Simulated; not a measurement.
# TiO2 (Anatase, I4_1/amd): modes against biaxial strain in the (001) plane, that of a and b

Aim: how do the optical modes of TiO2 (Anatase, I4_1/amd) shift and split under this strain?

Main program and level: unnamed code; DFT PBEsol, scalar-relativistic, plane waves, PAW; PAW set soft_1.

**1. Set-up**

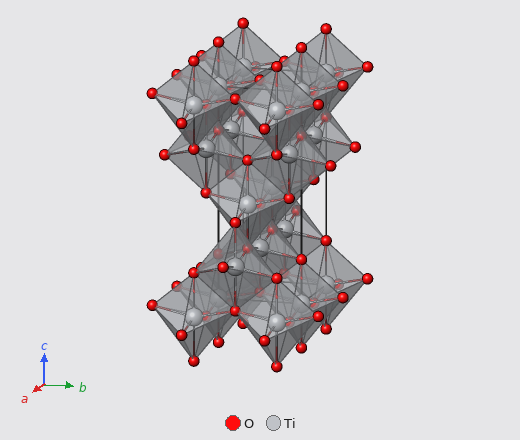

Start, viewed slightly off an axis; oxygen red, titanium light grey. 2×1×1 cells are drawn. This picture shows the conventional cell, with its axes. Some periodic images of atoms are drawn too.

As a file:

```cif
data_structure
_symmetry_space_group_name_H-M 'I4_1/amd:1'
_symmetry_Int_Tables_number 141
_cell_length_a 3.7842
_cell_length_b 3.7842
_cell_length_c 9.5146
_cell_angle_alpha 90.000
_cell_angle_beta 90.000
_cell_angle_gamma 90.000
_cell_volume 136.25
loop_
_atom_site_label
_atom_site_type_symbol
_atom_site_symmetry_multiplicity
_atom_site_Wyckoff_symbol
_atom_site_fract_x
_atom_site_fract_y
_atom_site_fract_z
_atom_site_occupancy
O1 O 8 e 0.00000 0.00000 0.20810 1
Ti1 Ti 4 a 0.00000 0.00000 0.00000 1
```

**2. Bringing the structure to rest**

Harmonic phonons are second derivatives at a point where the forces vanish, and they are wanted at zero stress, so atoms and cell are relaxed first.

input.yaml

```yaml
crystal:
  lattice:
    - [-1.8921, 1.8921, 4.7573]
    - [1.8921, -1.8921, 4.7573]
    - [1.8921, 1.8921, -4.7573]
  atoms:
    - { symbol: O, position: [0.2081, 0.2081, 0.0] }
    - { symbol: O, position: [0.9581, 0.4581, 0.5] }
    - { symbol: O, position: [0.5419, 0.0419, 0.5] }
    - { symbol: O, position: [0.7919, 0.7919, 0.0] }
    - { symbol: Ti, position: [0.0, 0.0, 0.0] }
    - { symbol: Ti, position: [0.75, 0.25, 0.5] }
kpoints:
  mp_grid: { grid: [10, 10, 10] }
hamiltonian:
  xc: pbesol
  pseudopotentials: { kind: paw, paw: { folder: soft_1 }, xc_functional: pbe }
scf:
  occupations: { method: gaussian, width: 0.02 }
output:
  forces: true
  stress: true
  eigenvalues: true
relax:
  adjacent_minimum: "off"
  f_tol: 0.005
  max_steps: 80
  cell: { stress_tol: 0.05 }
```

Started as:

```console
$ dft run input.yaml --threads 4 --pin off --max-ram 16384MiB --backend cpu --events-out ev --progress --plain --runs-dir out
```

Numbers of over 12 decimals in the logs are rounded to 6 here.

The log of the run:

```text
basis.fft_grid_basis auto: the FFT boxes are laid along the combinations [[1, 0, 1], [0, 1, 1], [0, 0, 1]] of the cell's own vectors, 3.784, 3.784 and 5.458 Å long. The dense box has 27×27×40 points. Along the cell's own vectors, as sized, it would have 40×40×40, 2.19 times as many. Of the 16 symmetry operations that the crystal satisfies within crystal.symmetry.tolerance (time reversal apart; of a slab, those that k [...]
Engine: dft, aarch64-unknown-linux-gnu
Pseudopotentials: kind: paw
Pseudopotential: O, paw, valence charge 6, recommended cutoff 420 eV (normal), soft_1/O.paw
Pseudopotential: Ti, paw, valence charge 12, recommended cutoff 420 eV (normal), soft_1/Ti.paw
Functional definition: PBEsol
  exchange = pbesol_x
  correlation = pbesol_c
Crystal: 6 atoms, lattice volume = 68.125 Å³
Basis set: ecut = 420 eV, 1315 PW (Γ), FFT grids on a1+a3, a2+a3, a3, exchange–correlation on 54×54×80 points (8 copies of the dense FFT grid, shifted against one another)
Bands: 30, of which v1, the nominal top of the filled ones, is band 24 counted from 1 (23 counted from 0)
Symmetry: 16 space group operations
Space group: I41/amd (ITA 141), of the structure as read, at distance tolerance 4.1e-5 Å
k-points: 102 of 1000
Non-local potential: O, projectors of the file, l = 0: 2, l = 1: 2, l = 2: 1
Non-local potential: Ti, projectors of the file, l = 0: 3, l = 1: 2, l = 2: 3, l = 3: 1
PAW form: soft (Blöchl's): semilocal exchange-correlation on the pseudo side does not see the compensation charge
PAW frozen core: O, regenerated for the run's functional, and the local potential with it (the file was generated under x = pbe(κ = 0.804, μ = 0.219515), c = pbe(β = 0.066725))
PAW frozen core: Ti, regenerated for the run's functional, and the local potential with it (the file was generated under x = pbe(κ = 0.804, μ = 0.219515), c = pbe(β = 0.066725))
PAW one-centre angular grid: O, 110 points (default); XC on 64 Gauss nodes
PAW one-centre angular grid: Ti, 590 points (default); XC on 64 Gauss nodes
Initial density: superposition of atomic densities (chi_scale 0.1, normalization cell, long waves kept (reshape's long-wave potential 0.00 eV rms))
Initial wavefunctions: pseudopotential atomic-orbital guess
Functional: x = pbesol(κ = 0.804, μ = 0.123457), c = pbesol(β = 0.046)
SCF iter   1: F=—  HF=-7200.076479 eV  |F-HF|=—  |Δ(HF+E_count)|=         —  Δρ=5.37e-2  dr2=2.12e0  ethr=3.10e-3  ⟨swp⟩=5.5  Hψ=11030  notcnv=0
preconditioner: auto → none  [insulator: Δε(μ)=2.176 eV  Ē_g=9.753 eV  σ=0.020 eV  W_gap=1.00  n_scr=14 (ndim 8)  ℏωp=25.4 eV  f_vac=0.000  D(μ)=0.00/eV (n_scr^D=0)  ε∞_Penn≈7.8]
SCF iter   2: F=—  HF=-7199.696331 eV  |F-HF|=—  |Δ(HF+E_count)|=   3.80e-1  Δρ=2.46e-2  dr2=2.20e-1  ethr=3.10e-3  ⟨swp⟩=2.0  Hψ=5717  notcnv=0  defer=168
SCF iter   3: F=—  HF=-7199.743570 eV  |F-HF|=—  |Δ(HF+E_count)|=   4.72e-2  Δρ=6.80e-3  dr2=2.69e-2  ethr=4.58e-4  ⟨swp⟩=3.0  Hψ=4966  notcnv=0  defer=168
SCF iter   4: F=—  HF=-7199.750694 eV  |F-HF|=—  |Δ(HF+E_count)|=   7.12e-3  Δρ=7.75e-4  dr2=2.07e-4  ethr=5.61e-5  ⟨swp⟩=2.0  Hψ=4865  notcnv=0  defer=168
SCF iter   5: F=—  HF=-7199.750806 eV  |F-HF|=—  |Δ(HF+E_count)|=   1.12e-4  Δρ=1.28e-4  dr2=5.66e-6  ethr=4.31e-7  ⟨swp⟩=2.7  Hψ=5568  notcnv=0  defer=168
SCF iter   6: F=—  HF=-7199.750752 eV  |F-HF|=—  |Δ(HF+E_count)|=   5.34e-5  Δρ=2.04e-5  dr2=1.48e-7  ethr=1.18e-8  ⟨swp⟩=2.1  Hψ=4503  notcnv=0  defer=168
SCF iter   7: F=-7199.750753 eV  HF=-7199.750753 eV  |F-HF|=1.51e-9  |Δ(HF+E_count)|=   1.06e-7  Δρ=2.04e-6  dr2=1.60e-9  ethr=2.08e-10  ⟨swp⟩=9.0  Hψ=11942  notcnv=0
SCF 1 converged in 7 iterations: F = -7199.750753 eV  dr2 = 1.60e-9
  greatest PAW one-centre occupation: 0.998 electrons in one spin orbital (limit 2), on the Ti atom at site 5 (counted from 0), in its partial waves of l = 0
relax step   1: F+E_penalty+E_count = -7199.75075255 eV  Δ(F+E_penalty+E_count) = +0.000e0 eV  max|allowed force component| = 1.024e-2 eV/Å  Δτ_max = 0.0000 Å  P = -1.009 GPa  Ω = 68.125 Å³  (7 SCF iters, dr2 threshold 1.00e-7 eV, accepted)
Crystal: 6 atoms, lattice volume = 67.935 Å³
Initial density: handed on by an earlier stage of this run
Initial wavefunctions: those handed on with the density
iter 1 solved again at ethr=5.12e-7 eV; its pass at ethr=3.10e-3 eV (dr2=2.46e-4 eV) is discarded
SCF iter   1: F=—  HF=-7199.752588 eV  |F-HF|=—  |Δ(HF+E_count)|=         —  Δρ=6.47e-4  dr2=2.20e-4  ethr=5.12e-7  ⟨swp⟩=2.0  Hψ=16910  notcnv=0
preconditioner: auto → none  [insulator: Δε(μ)=2.107 eV  Ē_g=9.658 eV  σ=0.020 eV  W_gap=1.00  n_scr=14 (ndim 8)  ℏωp=25.5 eV  f_vac=0.096  D(μ)=0.00/eV (n_scr^D=0)  ε∞_Penn≈8.0]
SCF iter   2: F=—  HF=-7199.752510 eV  |F-HF|=—  |Δ(HF+E_count)|=   7.83e-5  Δρ=5.65e-4  dr2=2.08e-4  ethr=4.58e-7  ⟨swp⟩=2.0  Hψ=4692  notcnv=0
SCF iter   3: F=—  HF=-7199.752478 eV  |F-HF|=—  |Δ(HF+E_count)|=   3.22e-5  Δρ=2.00e-4  dr2=2.44e-5  ethr=4.33e-7  ⟨swp⟩=2.0  Hψ=4204  notcnv=0
SCF iter   4: F=—  HF=-7199.752475 eV  |F-HF|=—  |Δ(HF+E_count)|=   2.90e-6  Δρ=5.52e-5  dr2=1.48e-6  ethr=5.09e-8  ⟨swp⟩=2.1  Hψ=4008  notcnv=0
SCF iter   5: F=-7199.752475 eV  HF=-7199.752475 eV  |F-HF|=2.45e-8  |Δ(HF+E_count)|=   3.79e-7  Δρ=9.27e-6  dr2=2.83e-8  ethr=1.25e-9  ⟨swp⟩=5.0  Hψ=11892  notcnv=0
SCF 2 converged in 5 iterations: F = -7199.752475 eV  dr2 = 2.83e-8
relax step   2: F+E_penalty+E_count = -7199.75247512 eV  Δ(F+E_penalty+E_count) = -1.723e-3 eV  max|allowed force component| = 4.779e-3 eV/Å  Δτ_max = 0.0014 Å  P = -0.317 GPa  Ω = 67.935 Å³  energy of the carried Pulay correction = +5.050e-4 eV  (5 SCF iters, dr2 threshold 6.00e-7 eV, accepted)
Crystal: 6 atoms, lattice volume = 67.833 Å³
iter 1 solved again at ethr=2.51e-7 eV; its pass at ethr=3.10e-3 eV (dr2=1.21e-4 eV) is discarded
SCF iter   1: F=—  HF=-7199.753302 eV  |F-HF|=—  |Δ(HF+E_count)|=         —  Δρ=5.44e-4  dr2=1.29e-4  ethr=2.51e-7  ⟨swp⟩=2.6  Hψ=17635  notcnv=0
preconditioner: auto → none  [insulator: Δε(μ)=2.118 eV  Ē_g=9.672 eV  σ=0.020 eV  W_gap=1.00  n_scr=14 (ndim 8)  ℏωp=25.5 eV  f_vac=0.096  D(μ)=0.00/eV (n_scr^D=0)  ε∞_Penn≈8.0]
SCF iter   2: F=—  HF=-7199.753224 eV  |F-HF|=—  |Δ(HF+E_count)|=   7.75e-5  Δρ=3.92e-4  dr2=9.43e-5  ethr=2.51e-7  ⟨swp⟩=2.0  Hψ=4692  notcnv=0
SCF iter   3: F=—  HF=-7199.753213 eV  |F-HF|=—  |Δ(HF+E_count)|=   1.07e-5  Δρ=2.22e-4  dr2=2.87e-5  ethr=1.97e-7  ⟨swp⟩=2.0  Hψ=4580  notcnv=0
SCF iter   4: F=—  HF=-7199.753210 eV  |F-HF|=—  |Δ(HF+E_count)|=   3.62e-6  Δρ=9.43e-5  dr2=4.58e-6  ethr=5.97e-8  ⟨swp⟩=2.0  Hψ=3505  notcnv=0
SCF iter   5: F=-7199.753209 eV  HF=-7199.753209 eV  |F-HF|=9.32e-8  |Δ(HF+E_count)|=   3.53e-7  Δρ=2.05e-5  dr2=2.02e-7  ethr=1.25e-9  ⟨swp⟩=2.9  Hψ=11480  notcnv=0
SCF 3 converged in 5 iterations: F = -7199.753209 eV  dr2 = 2.02e-7
relax step   3: F+E_penalty+E_count = -7199.75320923 eV  Δ(F+E_penalty+E_count) = -7.341e-4 eV  max|allowed force component| = 5.702e-3 eV/Å  Δτ_max = 0.0020 Å  P = +0.108 GPa  Ω = 67.833 Å³  energy of the carried Pulay correction = +7.736e-4 eV  (5 SCF iters, dr2 threshold 6.00e-7 eV, accepted)
[...]
relax step   4: F+E_penalty+E_count = -7199.75324127 eV  Δ(F+E_penalty+E_count) = -3.204e-5 eV  max|allowed force component| = 1.004e-3 eV/Å  Δτ_max = 0.0013 Å  P = +0.091 GPa  Ω = 67.856 Å³  energy of the carried Pulay correction = +7.140e-4 eV  (4 SCF iters, dr2 threshold 2.39e-7 eV, accepted)
[...]
relax step   5: F+E_penalty+E_count = -7199.75315720 eV  Δ(F+E_penalty+E_count) = +8.407e-5 eV  max|allowed force component| = 3.641e-5 eV/Å  Δτ_max = 0.0008 Å  P = -0.001 GPa  Ω = 67.895 Å³  energy of the carried Pulay correction = +6.110e-4 eV  (5 SCF iters, dr2 threshold 4.92e-8 eV, accepted)
Initial wavefunctions: pseudopotential atomic-orbital guess (no wavefunctions were taken with the density)
iter 1 solved again at ethr=8.42e-8 eV; its pass at ethr=3.10e-3 eV (dr2=4.04e-5 eV) is discarded
SCF iter   1: F=—  HF=-7199.752681 eV  |F-HF|=—  |Δ(HF+E_count)|=         —  Δρ=6.31e-5  dr2=1.86e-7  ethr=8.42e-8  ⟨swp⟩=3.9  Hψ=20087  notcnv=0
preconditioner: auto → none  [insulator: Δε(μ)=2.124 eV  Ē_g=9.670 eV  σ=0.020 eV  W_gap=1.00  n_scr=14 (ndim 8)  ℏωp=25.5 eV  f_vac=0.097  D(μ)=0.00/eV (n_scr^D=0)  ε∞_Penn≈8.0]
SCF iter   2: F=—  HF=-7199.752629 eV  |F-HF|=—  |Δ(HF+E_count)|=   5.27e-5  Δρ=3.13e-5  dr2=6.66e-8  ethr=3.87e-10  ⟨swp⟩=2.0  Hψ=5503  notcnv=0
SCF iter   3: F=—  HF=-7199.752632 eV  |F-HF|=—  |Δ(HF+E_count)|=   3.31e-6  Δρ=1.70e-5  dr2=1.09e-7  ethr=1.39e-10  ⟨swp⟩=2.0  Hψ=4692  notcnv=0
SCF iter   4: F=—  HF=-7199.752632 eV  |F-HF|=—  |Δ(HF+E_count)|=   5.13e-7  Δρ=2.36e-6  dr2=1.31e-9  ethr=1.39e-10  ⟨swp⟩=2.0  Hψ=4592  notcnv=0
SCF iter   5: F=-7199.752633 eV  HF=-7199.752633 eV  |F-HF|=7.26e-10  |Δ(HF+E_count)|=   1.52e-8  Δρ=6.02e-7  dr2=4.99e-11  ethr=1.00e-12  ⟨swp⟩=3.1  Hψ=12348  notcnv=0
SCF 6 converged in 5 iterations: F = -7199.752633 eV  dr2 = 4.99e-11
relax step   6: F+E_penalty+E_count = -7199.75263251 eV  Δ(F+E_penalty+E_count) = +5.247e-4 eV  max|allowed force component| = 5.719e-5 eV/Å  Δτ_max = 0.0000 Å  P = -0.016 GPa  Ω = 67.895 Å³  stress off target by 3.69e-2 GPa  SCF on the basis re-selected at this cell (its energy is not comparable with the rows above)  (5 SCF iters)
basis re-selected at this cell: Δ(F+E_penalty+E_count) = +5.247e-4 eV, ΔP = -0.016 GPa vs the last step (what re-selecting the basis moved, of the pressure what is left beyond the Pulay correction that the steps carried, after the strain that the cell walked since its last selection, with what the two solves' SCF thresholds leave and, on support functions, any second-order correction that the steps lacked; it is no m [...]
SCF converged after 5 iterations
Free energy (F): -7199.752633 eV
Harris-Foulkes:  -7199.752633 eV  (|F-HF|=7.26e-10)
Internal energy: -7199.752633 eV  (E = F + TS)
E sigma→0 (E₀):  -7199.752633 eV
Fermi energy:    8.233306 eV
--- Per-component energies (eV) ---
  E_band       = -459.184522
  E_kinetic    = 1230.543872
  E_local      = -3670.835102  (includes V_loc(G=0)·N_el)
  E_nonlocal   = 327.220289
  E_hartree    = 1410.393509
  E_xc         = -514.597954
  E_vxc        = -654.585994  (∫ρ·V_xc dr)
  E_paw        = -2657.337040  (= ΣΔE_a)
  E_vpaw       = -512.317639  (= ΣTr[D̂ρ^β])
  E_aug_tail   = 0.002904  (compensation charges beyond the density's cutoff)
  E_ewald      = -3325.563032
  E_core_change = 0.419921  (= ΣΔE_core)
  E_smearing   = -0.000000  (= −TS)
  E_closure    = 0.000000  (closes the sum)
  Σ components = -7199.752633   (vs F -7199.752633, Δ=0.00e0)
--- Forces (eV/Å), atoms counted from 1 ---
  atom   1  O      0.00000000    -0.00000000     0.00005719
  atom   2  O      0.00000000     0.00000000     0.00005719
  atom   3  O      0.00000000    -0.00000000    -0.00005719
  atom   4  O      0.00000000     0.00000000    -0.00005719
  atom   5  Ti     0.00000000     0.00000000     0.00000000
  atom   6  Ti     0.00000000    -0.00000000     0.00000000
  max |Σ_I F_I| component: 2.93e-18 eV/Å
--- Stress (GPa, compression-positive) ---
       -0.036858       0.000000       0.000000
        0.000000      -0.036858       0.000000
        0.000000      -0.000000       0.025047
  P = ⅓ Tr σ = -0.0162 GPa (-0.162 kbar)
--- Band table (eV; the first three rows and the last of 102) ---
  k-point 0: bands = [... 20 lower, 6.4135, 6.4135, 6.7142, 6.7142, 9.2951, 10.0452, 11.2441, 11.2441, ... 2 higher]
  k-point 1: bands = [... 20 lower, 6.2042, 6.2225, 6.4366, 6.8454, 9.7366, 10.1084, 10.8196, 11.0522, ... 2 higher]
  k-point 2: bands = [... 20 lower, 5.5990, 6.0255, 6.5792, 6.9463, 10.1488, 10.3777, 10.5380, 10.8596, ... 2 higher]
  k-point 101: bands = [... 20 lower, 5.9172, 5.9172, 7.0748, 7.0748, 9.6567, 9.6567, 11.0000, 11.0000, ... 2 higher]
--- Relaxed structure (5 steps of the walk, 5 accepted, 1 SCFs on fresh bases) ---
  F+E_penalty+E_count = -7199.75263251 eV   max|allowed force component| = 5.719e-5 eV/Å   (the final SCF, on the basis selected at the relaxed cell)
  cell:  # Å, volume = 67.8947 Å³
    - [-1.885216, 1.885216, 4.775884]
    - [1.885216, -1.885216, 4.775884]
    - [1.885216, 1.885216, -4.775884]
  atoms:
    - { symbol: O, position: [0.207519, 0.207519, 0] }
    - { symbol: O, position: [0.957519, 0.457519, 0.5] }
    - { symbol: O, position: [0.542481, 0.042481, 0.500000] }
    - { symbol: O, position: [0.792481, 0.792481, 0] }
    - { symbol: Ti, position: [0, 0, 0] }
    - { symbol: Ti, position: [0.750000, 0.25, 0.5] }
```

Run time: 18 s. Hardware: 4 threads of Arm Neoverse V1, shared host; peak memory 0.5 GiB; 68 s of CPU time.

Relaxation path:

| step | energy less that of the first step (eV) | largest force component (eV/Å) | pressure (GPa) | volume (Å³) |
| --- | --- | --- | --- | --- |
| 1 | 0.0000 | 0.0102 | -1.01 | 68.13 |
| 2 | -0.0017 | 0.0048 | -0.32 | 67.93 |
| 3 | -0.0025 | 0.0057 | 0.11 | 67.83 |
| 4 | -0.0025 | 0.0010 | 0.09 | 67.86 |
| 5 | -0.0024 | 0.0000 | 0.00 | 67.89 |
| 6* | -0.0019 | 0.0001 | -0.02 | 67.89 |

Relaxation steps marked * repeat the geometry before them on a plane-wave basis chosen anew for their cell, so energy and pressure can jump there.

The run keeps the 16 symmetry operations that it works with, so distortions that break them were not tested.

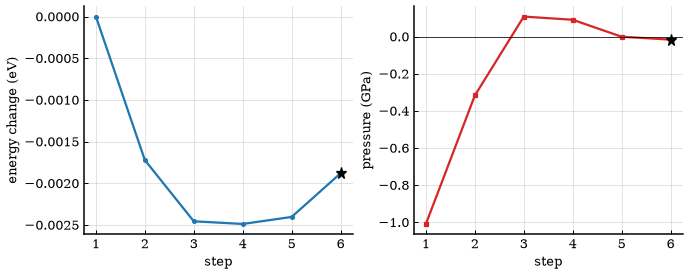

Energy and pressure along the relaxation. Stars mark steps on a basis chosen anew.

| conventional cell, symmetrised | before | after | change |
| --- | --- | --- | --- |
| a (Å) | 3.784 | 3.770 | -0.4 % |
| b (Å) | 3.784 | 3.770 | -0.4 % |
| c (Å) | 9.515 | 9.552 | +0.4 % |
| volume (Å³/atom) | 11.35 | 11.32 | -0.3 % |

Numbers from this step:

```yaml
pressure: -0.01622 GPa
gap_on_the_k_mesh: 2.124 eV
volume_per_atom: 11.32 Å³
```

In this step the volume went from 11.35 to 11.32 Å³/atom.

**3. Tight relaxation**

Phonons need small forces and stress, so the relaxation is finished with tight tolerances on 12×12×12 k points.

input.yaml

```yaml
crystal:
  lattice:
    - [-1.8852158885, 1.8852158885, 4.7758836361]
    - [1.8852158885, -1.8852158885, 4.7758836361]
    - [1.8852158885, 1.8852158885, -4.7758836361]
  atoms:
    - { symbol: O, position: [0.2075189948, 0.2075189948, 0.0] }
    - { symbol: O, position: [0.9575189948, 0.4575189948, 0.5] }
    - { symbol: O, position: [0.5424810052, 0.0424810052, 0.5] }
    - { symbol: O, position: [0.7924810052, 0.7924810052, 0.0] }
    - { symbol: Ti, position: [0.0, 0.0, 0.0] }
    - { symbol: Ti, position: [0.75, 0.25, 0.5] }
kpoints:
  mp_grid: { grid: [12, 12, 12] }
hamiltonian:
  xc: pbesol
  pseudopotentials: { kind: paw, paw: { folder: soft_1 }, xc_functional: pbe }
scf:
  occupations: { method: fixed }
output:
  forces: true
  stress: true
  eigenvalues: true
relax:
  adjacent_minimum: "off"
  f_tol: 0.001
  max_steps: 60
  cell: { stress_tol: 0.01 }
```

The log of the run:

```text
[...]
Crystal: 6 atoms, lattice volume = 67.895 Å³
Basis set: ecut = 420 eV, 1315 PW (Γ), FFT grids on a1+a3, a2+a3, a3, exchange–correlation on 54×54×80 points (8 copies of the dense FFT grid, shifted against one another)
Bands: 30, of which v1, the nominal top of the filled ones, is band 24 counted from 1 (23 counted from 0)
Symmetry: 16 space group operations
[...]
cell:  # Å, volume = 67.8965 Å³
    - [-1.884860, 1.884860, 4.777813]
    - [1.884860, -1.884860, 4.777813]
    - [1.884860, 1.884860, -4.777813]
  atoms:
    - { symbol: O, position: [0.207468, 0.207468, 0] }
    - { symbol: O, position: [0.957468, 0.457468, 0.500000] }
    - { symbol: O, position: [0.542532, 0.042532, 0.5] }
    - { symbol: O, position: [0.792532, 0.792532, 0] }
    - { symbol: Ti, position: [0, 0, 0] }
    - { symbol: Ti, position: [0.75, 0.250000, 0.5] }
[key lines of the parts left out:]
SCF converged after 6 iterations
Free energy (F): -7199.752615 eV
Fermi energy:    7.181369 eV
P = ⅓ Tr σ = 0.0002 GPa (0.002 kbar)
```

Elapsed: 28 s, on 4 threads; peak memory 0.56 GiB.

Little changed from the start: no atom moved by 0.005 Å and no cell edge by 0.1 %.

This step gave:

| Item | Value |
| --- | --- |
| pressure | 1.90e-4 GPa |
| gap on the k-mesh | 2.115 eV |

The largest force component left is 0.0087 meV/Å and the pressure is 0.000 GPa, within the tolerances set. The cell now holds 11.32 Å³/atom.

(Part 1 of 4 ends here.)

[Logs are printed without paths, hosts, clocks, repeated set-up lines and the standing remarks that a program may print on its own settings, such as how far it seeks lower states.]

[Hosts, paths, dates, database ids (printed as entryN), source tags and the programs' standing remarks are cut or masked in the printed files.]
